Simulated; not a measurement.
**Geometry relaxation of CH5B4 (charge −1)**

CH5B4, charge −1, computed with RKS B3LYP-D4/def2-SVPD.

The geometry: GFN2-xTB start. Figures and captions count atoms from 1; the log counts them from 0 in places.

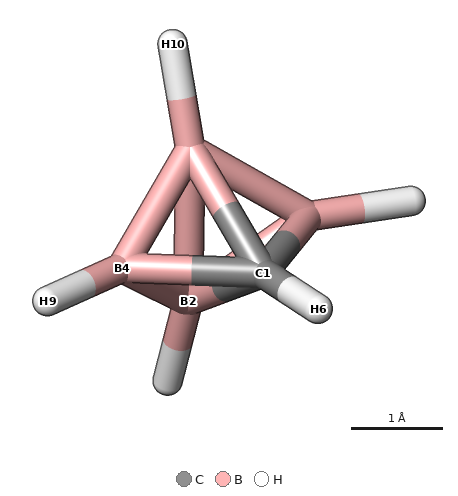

**Figure 1.** The structure as given in the input (stick view, seen at a tilt; atoms are numbered from 1 in the order of the input).

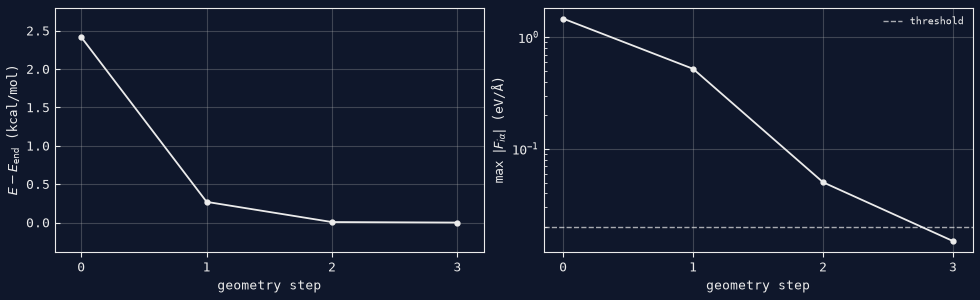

**Figure 2.** Progress of the relaxation, step by step (the first geometry is step 0 here and step 1 in the log).

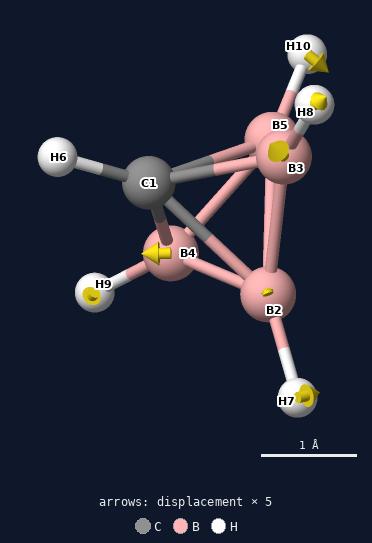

**Figure 3.** The starting structure with the displacements as yellow arrows, magnified 5 times (ball-and-stick view, seen at a tilt). The two geometries are laid on each other by the best rigid fit. The energy falls by 2.42 kcal/mol in 3 geometry steps. The largest force component goes from 1.5 to 0.015 eV/Å. The largest moves after the best rigid fit, 0.064 Å, are those of B3 and B4. By element the largest moves are B 0.064 Å, H 0.060 Å, C 0.002 Å. Among the contacts that change: B2–B3 1.635 → 1.669 Å, B3–B5 1.636 → 1.669 Å, B2–B5 1.853 → 1.823 Å, C1–B2 1.728 → 1.712 Å. Among the angles that change: C1–B3–H8 129.8° → 134.9°, B3–C1–B4 105.7° → 110.5°, B2–B5–H10 161.3° → 158.4°. (Atoms are counted from 1 in the order of the input.)

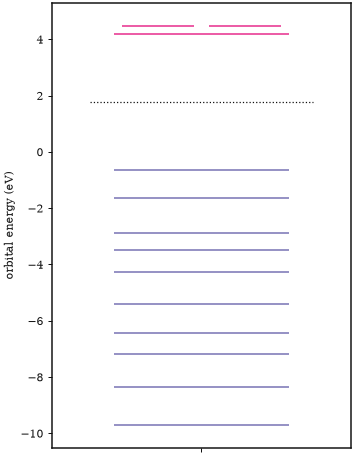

**Figure 4.** Orbital energies near the frontier; the dotted line parts filled from empty levels, and levels within 0.02 eV of each other stand side by side. Highest filled −0.64 eV, lowest empty 4.20 eV, 4.84 eV apart.

The input and output of the run follow.

**Input file**
```yaml
crystal:
  periodic: [false, false, false]
  atoms:
    - {symbol: C, position_ang: [0.102400, 0.552160, 0.668360]}
    - {symbol: B, position_ang: [0.660380, -0.860170, -0.155600]}
    - {symbol: B, position_ang: [0.744650, 0.660540, -0.749900]}
    - {symbol: B, position_ang: [-0.761000, -0.749600, 0.642940]}
    - {symbol: B, position_ang: [-0.799510, 0.120710, -0.740340]}
    - {symbol: H, position_ang: [0.229900, 1.242320, 1.507030]}
    - {symbol: H, position_ang: [1.508120, -1.700450, -0.092880]}
    - {symbol: H, position_ang: [1.487400, 1.496250, -1.197170]}
    - {symbol: H, position_ang: [-1.436970, -1.240710, 1.509830]}
    - {symbol: H, position_ang: [-1.735360, 0.478950, -1.392260]}
basis:
  gaussian: {orbitals: def2-SVPD}
total_charge: -1
hamiltonian: {xc: {name: B3LYP}, dispersion: d4}
scf: {lower_state_search: "off"}
output: {orbitals: {seedname: orbitals}}
relax: {f_tol: 0.02, max_steps: 100}
```

Launched with:
```bash
dft run in.yaml --threads 4 --pin off --events-out ev --progress --plain --max-ram 3916MiB
```

**Output**
```
Functional definition: B3LYP
  name "B3LYP"
  cite "Stephens, Devlin, Chabalowski & Frisch, J. Phys. Chem. 98, 11623 (1994) doi:10.1021/j100096a001"
  cite "Becke, Phys. Rev. A 38, 3098 (1988) doi:10.1103/PhysRevA.38.3098"
  cite "Lee, Yang & Parr, Phys. Rev. B 37, 785 (1988) doi:10.1103/PhysRevB.37.785"
  cite "Vosko, Wilk & Nusair, Can. J. Phys. 58, 1200 (1980) doi:10.1139/p80-159"
  parameter a0 = 0.2
  parameter ax = 0.72
  parameter ac = 0.81
  exchange = (1 - a0 - ax)*slater_x + ax*b88_x + a0*exact_x
  correlation = (1 - ac)*vwn_rpa_c + ac*lyp_c
these checks for a lower state are left out or cut short: stability, starts, cluster_reference, orbital_swaps, neighbouring_geometries, increment
1125 factors; their error is unknown
mean field evaluation 1: about -3817.2445 eV, gradient 3.4e1 eV
mean field evaluation 2: about -3813.3200 eV, gradient 5.0e1 eV
mean field evaluation 4: about -3820.9349 eV, gradient 2.7e0 eV
mean field evaluation 8: about -3820.9587 eV, gradient 1.4e-2 eV
mean field evaluation 16: about -3820.9482 eV, gradient 7.2e-4 eV
mean field -3820.94815011 eV, -140.4172545850 hartree, gradient 2.7e-6 eV, S^2 0.000000; 0 other end points of the search recorded, 0 dependent functions left out
the calculation of the forces begins
reference -3820.94842785 eV, -140.4172647916 hartree; 16, 16 occupied and 124, 124 virtual orbitals, 1125 factors
relax step   1: F+E_penalty+E_count = -3821.32959858 eV  Δ(F+E_penalty+E_count) = +0.000e0 eV  max|allowed force component| = 1.468e0 eV/Å  Δτ_max = 0.0000 Å  (17 SCF iters, accepted)
these checks for a lower state are left out or cut short: stability, starts, cluster_reference, orbital_swaps, neighbouring_geometries, increment
1125 factors; their error is unknown
mean field -3821.04224095 eV, -140.4207123594 hartree, gradient 1.8e-6 eV, S^2 0.000000; 0 other end points of the search recorded, 0 dependent functions left out
the calculation of the forces begins
reference -3821.04251744 eV, -140.4207225202 hartree; 16, 16 occupied and 124, 124 virtual orbitals, 1125 factors
relax step   2: F+E_penalty+E_count = -3821.42267270 eV  Δ(F+E_penalty+E_count) = -9.307e-2 eV  max|allowed force component| = 5.213e-1 eV/Å  Δτ_max = 0.0510 Å  (20 SCF iters, accepted)
these checks for a lower state are left out or cut short: stability, starts, cluster_reference, orbital_swaps, neighbouring_geometries, increment
1125 factors; their error is unknown
mean field evaluation 32: about -3821.0540 eV, gradient 4.3e-5 eV
mean field -3821.05397094 eV, -140.4211434287 hartree, gradient 3.0e-6 eV, S^2 0.000000; 0 other end points of the search recorded, 0 dependent functions left out
the calculation of the forces begins
reference -3821.05424616 eV, -140.4211535428 hartree; 16, 16 occupied and 124, 124 virtual orbitals, 1125 factors
relax step   3: F+E_penalty+E_count = -3821.43408028 eV  Δ(F+E_penalty+E_count) = -1.141e-2 eV  max|allowed force component| = 5.028e-2 eV/Å  Δτ_max = 0.0193 Å  (20 SCF iters, accepted)
these checks for a lower state are left out or cut short: stability, starts, cluster_reference, orbital_swaps, neighbouring_geometries, increment
1125 factors; their error is unknown
mean field -3821.05424340 eV, -140.4211534413 hartree, gradient 2.9e-6 eV, S^2 0.000000; 0 other end points of the search recorded, 0 dependent functions left out
the calculation of the forces begins
reference -3821.05451829 eV, -140.4211635432 hartree; 16, 16 occupied and 124, 124 virtual orbitals, 1125 factors
relax step   4: F+E_penalty+E_count = -3821.43436609 eV  Δ(F+E_penalty+E_count) = -2.858e-4 eV  max|allowed force component| = 1.495e-2 eV/Å  Δτ_max = 0.0027 Å  (21 SCF iters, accepted)
Total energy: -3821.43464098 eV, -140.4351327944 hartree
Atom 0 at     0.102587     0.550406     0.667134 Å, force    -0.003514    -0.007048    -0.003625 eV/Å
Atom 1 at     0.649572    -0.848073    -0.155436 Å, force     0.001696    -0.006577    -0.007622 eV/Å
Atom 2 at     0.772115     0.713987    -0.729538 Å, force    -0.006391    -0.001298     0.014044 eV/Å
Atom 3 at    -0.776383    -0.736061     0.703116 Å, force     0.009469     0.014953     0.001512 eV/Å
Atom 4 at    -0.786072     0.116674    -0.730646 Å, force    -0.001794    -0.003947    -0.009019 eV/Å
Atom 5 at     0.230498     1.241392     1.506856 Å, force     0.001046     0.003003     0.002397 eV/Å
Atom 6 at     1.479583    -1.719211    -0.142109 Å, force    -0.001127     0.003018     0.002795 eV/Å
Atom 7 at     1.511638     1.518593    -1.225742 Å, force    -0.000411    -0.001686    -0.001951 eV/Å
Atom 8 at    -1.464958    -1.267767     1.529988 Å, force    -0.000254    -0.001782    -0.002350 eV/Å
Atom 9 at    -1.718571     0.430061    -1.423612 Å, force     0.001280     0.001364     0.003819 eV/Å
Dipole moment:     0.041954     0.224015     0.271009 e Å
Checks for a lower state left out: stability, starts, cluster_reference, orbital_swaps, neighbouring_geometries, increment
```

**Trajectory as extended XYZ (Å, eV, eV/Å), 4 frames, from step=1 to step=4**
```
10
Properties=species:S:1:pos:R:3:forces:R:3 step=1 energy=-3821.32960
C     0.1024    0.5522    0.6684   -0.1201  -0.6534  -0.7786
B     0.6604   -0.8602   -0.1556    0.0441  -0.0335   0.0050
B     0.7447    0.6605   -0.7499    0.9350   1.3575  -0.0849
B    -0.7610   -0.7496    0.6429   -0.7357  -0.2040   1.4682
B    -0.7995    0.1207   -0.7403   -0.0307   0.0229  -0.0251
H     0.2299    1.2423    1.5070   -0.0025  -0.0180  -0.0212
H     1.5081   -1.7005   -0.0929    0.0859  -0.2054  -0.1144
H     1.4874    1.4963   -1.1972   -0.0039  -0.0853  -0.1427
H    -1.4370   -1.2407    1.5098   -0.0415  -0.1213  -0.1056
H    -1.7354    0.4789   -1.3923   -0.1305  -0.0593  -0.2007
10
Properties=species:S:1:pos:R:3:forces:R:3 step=2 energy=-3821.42267
C     0.1029    0.5528    0.6697   -0.0537  -0.2778  -0.3285
B     0.6537   -0.8500   -0.1526    0.0174  -0.0541  -0.0415
B     0.7637    0.6968   -0.7374    0.3042   0.4751   0.0282
B    -0.7722   -0.7416    0.6836   -0.2240  -0.0172   0.5213
B    -0.7905    0.1204   -0.7312   -0.0234  -0.0237  -0.0580
H     0.2306    1.2425    1.5080    0.0053   0.0265   0.0313
H     1.4858   -1.7179   -0.1346    0.0074  -0.0222  -0.0134
H     1.5063    1.5162   -1.2142   -0.0423  -0.0787  -0.0304
H    -1.4571   -1.2575    1.5292    0.0216  -0.0195  -0.0885
H    -1.7232    0.4383   -1.4205   -0.0124  -0.0082  -0.0206
10
Properties=species:S:1:pos:R:3:forces:R:3 step=3 energy=-3821.43408
C     0.1027    0.5511    0.6679   -0.0115  -0.0462  -0.0503
B     0.6498   -0.8474   -0.1544    0.0089  -0.0269  -0.0209
B     0.7719    0.7129   -0.7309    0.0071   0.0370   0.0441
B    -0.7767   -0.7372    0.7018    0.0073   0.0389   0.0464
B    -0.7862    0.1175   -0.7298   -0.0127  -0.0114  -0.0293
H     0.2306    1.2417    1.5073    0.0025   0.0109   0.0120
H     1.4786   -1.7202   -0.1444   -0.0027   0.0108   0.0091
H     1.5120    1.5201   -1.2241   -0.0115  -0.0184  -0.0028
H    -1.4648   -1.2664    1.5319    0.0078  -0.0006  -0.0207
H    -1.7181    0.4280   -1.4254    0.0049   0.0058   0.0124
10
Properties=species:S:1:pos:R:3:forces:R:3 step=4 energy=-3821.43437
C     0.1026    0.5504    0.6671   -0.0035  -0.0070  -0.0036
B     0.6496   -0.8481   -0.1554    0.0017  -0.0066  -0.0076
B     0.7721    0.7140   -0.7295   -0.0064  -0.0013   0.0140
B    -0.7764   -0.7361    0.7031    0.0095   0.0150   0.0015
B    -0.7861    0.1167   -0.7306   -0.0018  -0.0039  -0.0090
H     0.2305    1.2414    1.5069    0.0010   0.0030   0.0024
H     1.4796   -1.7192   -0.1421   -0.0011   0.0030   0.0028
H     1.5116    1.5186   -1.2257   -0.0004  -0.0017  -0.0020
H    -1.4650   -1.2678    1.5300   -0.0003  -0.0018  -0.0024
H    -1.7186    0.4301   -1.4236    0.0013   0.0014   0.0038
```

**Key numbers**

- outcome: converged
- total energy: −3821.4346 eV
- mean-field energy: −3821.0545 eV
- dispersion energy: −0.3801 eV
- HOMO: −0.64 eV
- LUMO: 4.20 eV
- largest force (length of the vector) at the end: 0.018 eV/Å
- hardware: 4 threads of Intel Xeon, 63 GiB of memory available, shared host
- wall time: 5.5 s (CPU time 18 s)
- peak memory: 0.3 GiB
